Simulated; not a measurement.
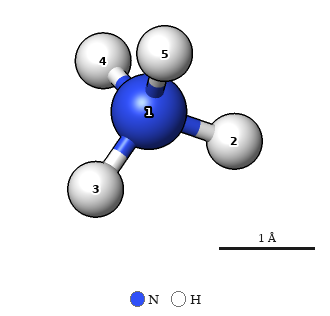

*The structure (ball-and-stick view, seen at an oblique angle; atoms are numbered from 1 in the order of the input).*

Bond lengths as drawn: H–N 1.02 to 1.07 Å.

# Single-point calculation of NH4 (charge +1)

- system: NH4, charge +1
- method: RKS r2SCAN-D4/def2-TZVPPD

The input adds 5 ghost centres (basis functions without nuclei or electrons, not drawn) at the places of a partner molecule, so the energy is that in the basis of the pair. The geometry: rigid move from PBE0-D4/def2-TZVP.

**The program's output**
```
Functional definition: r2SCAN
  name "r2SCAN"
  cite "Furness, Kaplan, Ning, Perdew & Sun, J. Phys. Chem. Lett. 11, 8208 (2020) doi:10.1021/acs.jpclett.0c02405"
  cite "Furness, Kaplan, Ning, Perdew & Sun, J. Phys. Chem. Lett. 11, 9248 (2020) doi:10.1021/acs.jpclett.0c03077"
  parent r2scan
  parameter k0 = 0.174
  parameter k1 = 0.065
  parameter a1 = 4.9479
  exchange = r2scan_x(k0 = k0, k1 = k1, a1 = a1)
  correlation = r2scan_c
1039 factors; their error is unknown
mean field evaluation 1: about -1533.0386 eV, gradient 9.4e1 eV
mean field evaluation 2: about -1524.0298 eV, gradient 1.0e2 eV
mean field evaluation 4: about -1547.9879 eV, gradient 3.5e-1 eV
mean field evaluation 8: about -1547.9800 eV, gradient 1.5e-2 eV
mean field -1547.97999940 eV, -56.8872157196 hartree, gradient 7.5e-5 eV, S^2 0.000000; 0 other end points of the search recorded, 0 dependent functions left out
reference -1547.98000543 eV, -56.8872159411 hartree; 5, 5 occupied and 251, 251 virtual orbitals, 1039 factors
Total energy: -1547.98255540 eV, -56.8873096506 hartree
```

This output came from the following input.

**Input**
```yaml
crystal:
  periodic: [false, false, false]
  atoms:
    - {symbol: N, position_ang: [0.147107, -0.031883, -1.953356]}
    - {symbol: H, position_ang: [1.111097, 0.158395, -2.227192]}
    - {symbol: H, position_ang: [-0.124225, -0.945889, -2.314043]}
    - {symbol: H, position_ang: [-0.457798, 0.680039, -2.361869]}
    - {symbol: H, position_ang: [0.074278, -0.009652, -0.882600]}
basis:
  gaussian:
    orbitals: "def2-TZVPPD.json"
    ghost_atoms:
      - {symbol: O, position_ang: [-0.082990, 0.176224, 3.651991]}
      - {symbol: C, position_ang: [-0.461843, -0.128445, 2.447419]}
      - {symbol: O, position_ang: [0.145180, 0.177313, 1.437788]}
      - {symbol: H, position_ang: [0.748204, 0.679841, 3.632861]}
      - {symbol: H, position_ang: [-1.398255, -0.696631, 2.453992]}
total_charge: 1
hamiltonian: {xc: r2scan, dispersion: d4}
```

Launched with:
```bash
dft run in.yaml --threads 4 --pin off --events-out ev --progress --plain --max-ram 9574MiB
```

**Results in brief**

```tsv
quantity	value
outcome	converged
total energy	−1547.9826 eV
mean-field energy	−1547.9800 eV
dispersion energy	−0.0025 eV
SCF solution under orbital rotations	stable
hardware	4 threads of AMD EPYC, 31 GiB of memory available, shared host
wall time	1.5 s (CPU time 4.7 s)
peak memory	0.48 GiB
```
